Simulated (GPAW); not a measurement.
**ZnS: what the settings do to the optical spectrum**

Settings are changed, step by step, from a base run on ZnS. The cell comes from an older database entry, whose edges can differ from later determinations, mostly by under a per cent.

Main program and level: GPAW 26.7.0; DFT, PBE, plane-wave PAW (GPAW data sets), scalar-relativistic, RPA, optical limit.

The database entry behind the starting cell differs from later determinations by our own check (about 0.1 % short), so it need not match the best structure at ambient conditions.

### 1. The starting structure

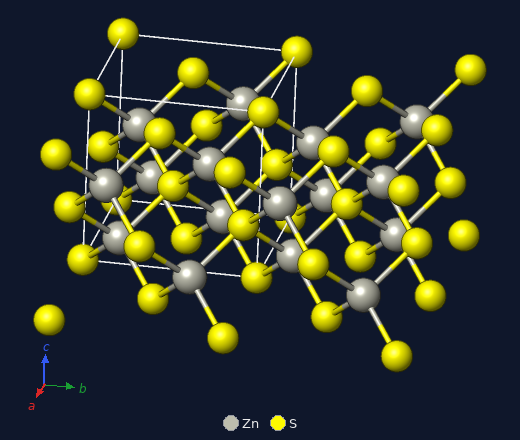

The starting structure, seen slightly off an axis (zinc light grey, sulfur yellow). 2×2×1 cells are drawn. This picture shows the conventional cell, with its axes. Bonds to atoms that aren't drawn are left out. Some periodic images of atoms are drawn too.

As a file:

```
Zn S
1.0
     0.00000    2.70200    2.70200
     2.70200    0.00000    2.70200
     2.70200    2.70200    0.00000
Zn S
1 1
Direct
  0.75000 0.75000 0.75000
  0.00000 0.00000 0.00000
```

### 2. Ground state

The self-consistent density comes first; it also tells whether there is a gap, which decides the occupations and the need for a Drude term.

This step: DFT, PBE, plane-wave PAW (GPAW data sets), scalar-relativistic, ground state (GPAW 26.7.0).

gs.py reads:

```python
from ase import Atoms
from ase.dft.bandgap import bandgap
from gpaw import GPAW, PW, FermiDirac

atoms = Atoms(['Zn', 'S'],
              cell=[[0.000000000000, 2.702000000000, 2.702000000000],
                    [2.702000000000, 0.000000000000, 2.702000000000],
                    [2.702000000000, 2.702000000000, 0.000000000000]],
              scaled_positions=[[0.750000000000, 0.750000000000, 0.750000000000],
                                [0.000000000000, 0.000000000000, 0.000000000000]],
              pbc=[True, True, True])
atoms.calc = GPAW(mode=PW(550), xc='PBE', kpts={'size': (8, 8, 8), 'gamma': True},
                  occupations=FermiDirac(0.05), maxiter=150, txt='gs.txt')
print('energy (eV)', atoms.get_potential_energy())
print('Fermi level (eV)', atoms.calc.get_fermi_level())
print('valence electrons', atoms.calc.get_number_of_electrons())
print('gap (eV)', bandgap(atoms.calc, output=None)[0])
print('direct gap (eV)', bandgap(atoms.calc, direct=True, output=None)[0])
atoms.calc.write('gs.gpw')
```

On the command line:

```sh
OMP_NUM_THREADS=1 python gs.py
```

Numbers of over 12 decimals in the logs are rounded to 6 here.

Output:

```text
__  _  _
 | _ |_)|_||  |
 |__||  | ||/\| - 26.7.0

Versions:
  Python: 3.12.14
  ASE:    3.29.0
  Numpy:  2.5.5
  Scipy:  1.18.1
  Libxc:  7.0.0

Input parameters:
  mode=PW(ecut=550.0),
  kpts=MonkhorstPack(size=(8, 8, 8), gamma=True),
  maxiter=150,
  occupations=Occupations(name='fermi-dirac', width=0.05, fixmagmom=False),
  xc=XC(name='PBE')

Diagonalizing LCAO Hamiltonian
Converting LCAO to pw mode

[...]
|          1 |        -2.562 |     2.000 |
|          2 |        -2.562 |     2.000 |
[...]
|         11 |        10.122 |     0.000 |
|         12 |        10.122 |     0.000 |

Gap: 2.105 eV
Transition (v -> c):
  (s=0, k=0, n=8, [0.00, 0.00, 0.00]) -> (s=0, k=0, n=9, [0.00, 0.00, 0.00])
No difference between direct/indirect transitions

--- standard output ---
energy (eV) -6.920834
Fermi level (eV) 4.697028
valence electrons 18.0
gap (eV) 2.104846
direct gap (eV) 2.104846
[key lines of the parts left out:]
Converged in 9 steps
Free energy:      -6.920834
dipole moment: (-14.584137, -14.584137, -14.584137)  # |e|*Ang
```

Wall time 10 s (1 thread of Arm Neoverse V1, shared host); peak memory 0.14 GiB.

Read-outs, printed or worked out from the files:

```
energy                 : -6.921 eV
Fermi energy           : 4.697 eV
gap on the k-mesh      : 2.105 eV
direct gap on the mesh : 2.105 eV
electrons              : 18
```

There is a gap, 2.10 eV on this mesh (points off the mesh can give less), so no carriers' term is needed.

### 3. Bands for the response

The response needs many more empty bands than the density does.

This step: DFT, PBE, plane-wave PAW (GPAW data sets), scalar-relativistic, bands at fixed density (GPAW 26.7.0).

nscf.py reads:

```python
from ase.dft.bandgap import bandgap
from gpaw import GPAW, FermiDirac

calc = GPAW('gs.gpw').fixed_density(kpts={'size': (13, 13, 13), 'gamma': True}, nbands=39, convergence={'bands': 33},
                                    occupations=FermiDirac(0.001), txt='nscf.txt')
print('gap (eV)', bandgap(calc, output=None)[0])
print('direct gap (eV)', bandgap(calc, direct=True, output=None)[0])
print('top band over the Fermi level (eV)', min(calc.get_eigenvalues(kpt=k)[32] for k in range(len(calc.get_ibz_k_points()))) - calc.get_fermi_level())
calc.write('full.gpw', mode='all')
```

On the command line:

```sh
OMP_NUM_THREADS=1 python nscf.py
```

Output:

```text
Diagonalizing LCAO Hamiltonian
Converting LCAO to pw mode
convergence criteria:
- Maximum integral of absolute [eigenst]ate change: 4e-08 eV^2 / valence electron
maximum number of iterations: 150

SCF iterations
|iter     |      energy | eigst |  dens |
|iter:   1||             | +3.63 |       |
|iter:   2||             | +2.45 |       |
|iter:   3||             | +1.62 |       |
[...]
|iter:  24||             | -6.90 |       |
|iter:  25||             | -7.25 |       |
|iter:  26||             | -7.64c|       |
SCF steps: 26
  __  _  _
 | _ |_)|_||  |
 |__||  | ||/\| - 26.7.0

Versions:
  Python: 3.12.14
  ASE:    3.29.0
  Numpy:  2.5.5
  Scipy:  1.18.1
  Libxc:  7.0.0

Input parameters:
  mode=PW(ecut=550.0),
  convergence={'bands': 33},
  gpts=array([21, 21, 21]),
  kpts=MonkhorstPack(size=(13, 13, 13), gamma=True),
  maxiter=150,
  nbands=39,
  occupations=Occupations(name='fermi-dirac', width=0.001, fixmagmom=False),
  parallel={},
  xc=XC(name='PBE')

--- standard output ---
gap (eV) 2.104846
direct gap (eV) 2.104846
top band over the Fermi level (eV) 32.474570
```

Run time: 3.2 min. Hardware: 1 thread; peak memory 0.22 GiB.

### 4. Dielectric function, RPA

Transitions between filled and empty bands, summed over the zone, give the optical response, so mesh, band count and broadening shape it.

The induced potential is part of this response.

This step: DFT, PBE, plane-wave PAW (GPAW data sets), scalar-relativistic, RPA, optical limit (GPAW 26.7.0).

df.py reads:

```python
from gpaw.response.df import DielectricFunction

df = DielectricFunction('full.gpw', frequencies={'type': 'nonlinear', 'domega0': 0.03, 'omega2': 8},
                        ecut=70,
                        eta=0.12,
                        nbands=33,
                        txt='df.txt')
for direction in ['x']:
    df.get_dielectric_function(xc='RPA', direction=direction, filename=f'df_{direction}.csv')
```

On the command line:

```sh
OMP_NUM_THREADS=1 python df.py
```

Output:

```text
Using integrator: PointIntegrator
NonLinearFrequencyDescriptor(from 0.000 to 54.352 eV, 476 points)
Nonperiodic BCs:  [False False False]
Using integrator: PointIntegrator
NonLinearFrequencyDescriptor(from 0.000 to 54.352 eV, 476 points)
Nonperiodic BCs:  [False False False]

Calculating chi0 body with:
    Ground state adapter containing:
    Number of spins: 1
    Number of kpoints: 2197
    Number of irreducible kpoints: 84
    Number of completely occupied states: 9
    Number of partially occupied states: 9

    Linear response parametrization:
    q_c: [0.0, 0.0, 0.0]
[...]
Calculating chi0 optical extensions with:
    Ground state adapter containing:
    Number of spins: 1
    Number of kpoints: 2197
    Number of irreducible kpoints: 84
    Number of completely occupied states: 9
    Number of partially occupied states: 9

    Linear response parametrization:
    Number of frequency points: 476
    Planewave cutoff: 70.0
    Number of bands: 33
    Number of planewaves: 59
    Broadening (eta): 0.12
Integrating chi0 head and wings.

Symmetries of q_c:
    Direct symmetries (Uq -> q): 24
    Indirect symmetries (TUq -> q): 24
In total 48 allowed symmetries.

84 groups of equivalent kpoints. 96.176604% reduction.

Integral kind: spectral function wings
```

The job ended after 13 s (1 thread; peak memory 0.3 GiB).

This step gave:

```
electronic dielectric constant ε∞, mean over x, y and z (by symmetry where fewer were run) : 5.576
main peak of Im epsilon, first axis                                                        : 5.936 eV
```

The Im ε, E ∥ x has structure finer than the step of the table below, so its rows give means over 1 eV, whole bins alone (the curve runs from 0 to 14.0 eV). Peaks (eV: height): 4.6: 6.39, 5.9: 12.3, 7.6: 6.27.

Values under the direct gap are tails of Lorentzian lines. The Im ε, E ∥ x by photon energy; means over each step:

| photon energy (eV) | Im ε, E ∥ x |
| --- | --- |
| 1 | 0.0478 |
| 2 | 0.341 |
| 3 | 1.40 |
| 4 | 3.57 |
| 5 | 5.41 |
| 6 | 9.43 |
| 7 | 5.49 |
| 8 | 5.57 |
| 9 | 3.82 |
| 10 | 2.49 |
| 11 | 2.18 |
| 12 | 1.60 |
| 13 | 1.36 |

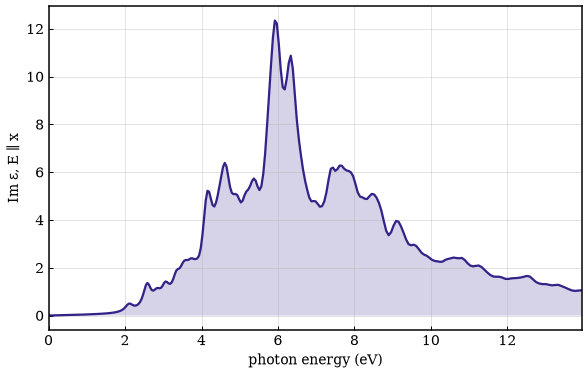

Im ε, E ∥ x, plotted against photon energy.

### 5. ALDA kernel with scissors of 2 eV

The adiabatic LDA kernel adds short-range exchange and correlation to the response; in crystals it binds no excitons.

This step: DFT, PBE, plane-wave PAW (GPAW data sets), scalar-relativistic, linear-response TDDFT with the ALDA kernel, optical limit (GPAW 26.7.0).

df.py: that of step 4 with these lines changed.

```diff
@@ -6,4 +6,5 @@
                         nbands=33,
+                        eshift=2,
                         txt='df.txt')
 for direction in ['x']:
-    df.get_dielectric_function(xc='RPA', direction=direction, filename=f'df_{direction}.csv')
+    df.get_dielectric_function(xc='ALDA', direction=direction, filename=f'df_{direction}.csv')
```

On the command line:

```sh
OMP_NUM_THREADS=1 python df.py
```

Output:

```text
Using integrator: PointIntegrator
NonLinearFrequencyDescriptor(from 0.000 to 54.352 eV, 476 points)
Nonperiodic BCs:  [False False False]
Using integrator: PointIntegrator
NonLinearFrequencyDescriptor(from 0.000 to 54.352 eV, 476 points)
Nonperiodic BCs:  [False False False]

Calculating chi0 body with:
    Ground state adapter containing:
    Number of spins: 1
    Number of kpoints: 2197
    Number of irreducible kpoints: 84
    Number of completely occupied states: 9
    Number of partially occupied states: 9

    Linear response parametrization:
    q_c: [0.0, 0.0, 0.0]
[...]
Calculating chi0 optical extensions with:
    Ground state adapter containing:
    Number of spins: 1
    Number of kpoints: 2197
    Number of irreducible kpoints: 84
    Number of completely occupied states: 9
    Number of partially occupied states: 9

    Linear response parametrization:
    Number of frequency points: 476
    Planewave cutoff: 70.0
    Number of bands: 33
    Number of planewaves: 59
    Broadening (eta): 0.12
Integrating chi0 head and wings.

Symmetries of q_c:
    Direct symmetries (Uq -> q): 24
    Indirect symmetries (TUq -> q): 24
In total 48 allowed symmetries.

84 groups of equivalent kpoints. 96.176604% reduction.

Integral kind: spectral function wings
```

It took 14 s on 1 thread; peak memory 0.58 GiB.

Read-outs, printed or worked out from the files:

| Property | Result |
| --- | --- |
| electronic dielectric constant ε∞, mean over x, y and z (by symmetry where fewer were run) | 4.637 |
| main peak of Im epsilon, first axis | 7.916 eV |

The Im ε has structure finer than the step of the table below, so its rows give means over 1 eV, whole bins alone (the curve runs from 0 to 14.0 eV). Peaks (eV: height): base run 4.6: 6.39, 5.9: 12.3, 7.6: 6.27; ALDA kernel with scissors of 2 eV 6.6: 7.08, 7.9: 13.3, 9.6: 6.57.

The runs together. Table of Im ε by photon energy; means over each step:

| photon energy (eV) | base run | ALDA kernel with scissors of 2 eV |
| --- | --- | --- |
| 1 | 0.0478 | 0.0150 |
| 2 | 0.341 | 0.0350 |
| 3 | 1.40 | 0.0738 |
| 4 | 3.57 | 0.381 |
| 5 | 5.41 | 1.54 |
| 6 | 9.43 | 4.03 |
| 7 | 5.49 | 5.98 |
| 8 | 5.57 | 10.0 |
| 9 | 3.82 | 5.62 |
| 10 | 2.49 | 5.79 |
| 11 | 2.18 | 3.87 |
| 12 | 1.60 | 2.58 |
| 13 | 1.36 | 2.23 |

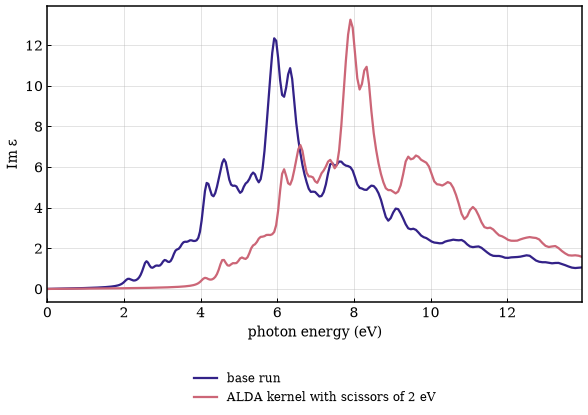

Im ε, plotted against photon energy.

ε∞ goes from 5.58 to 4.64 and the main peak goes from 5.94 to 7.92 eV, at about the same cost with the bands' step included (this step alone took 14 s, against 13 s). Kernel and scissors change together here, so their effects are mixed.

### 6. Results

```yaml
electronic_dielectric_constant_eps_infinity_mean_over_x_y_and_z_by_symmetry_where_fewer_were_run_rpa: 5.58
main_peak_of_im_epsilon_first_axis: 5.94 eV
```

**Reading.** ε∞ moves in “ALDA kernel with scissors of 2 eV” (-17 %). On the mesh the gap is 2.10 eV and the least direct gap 2.10 eV. In the base spectrum excitons and phonon-assisted transitions are missing; PBE gaps are as a rule too small, which pulls the onset down and ε∞ up. The sum runs over mesh points, so small or evenly spaced maxima can still be ripples of the mesh. In this version of GPAW the matrix elements of the optical limit are incomplete, which can lower ε − 1 by up to a tenth where first-row anions or d states rule, and shift it by more in d metals.

[Machine, clock and banner lines and Python warnings are left out of the logs.]

[Logs are printed without paths, hosts, clocks, repeated set-up lines and the standing remarks that a program may print on its own settings, such as how far it seeks lower states.]

[Hosts, paths, dates, database ids (printed as entryN), source tags and the programs' standing remarks are cut or masked in the printed files.]
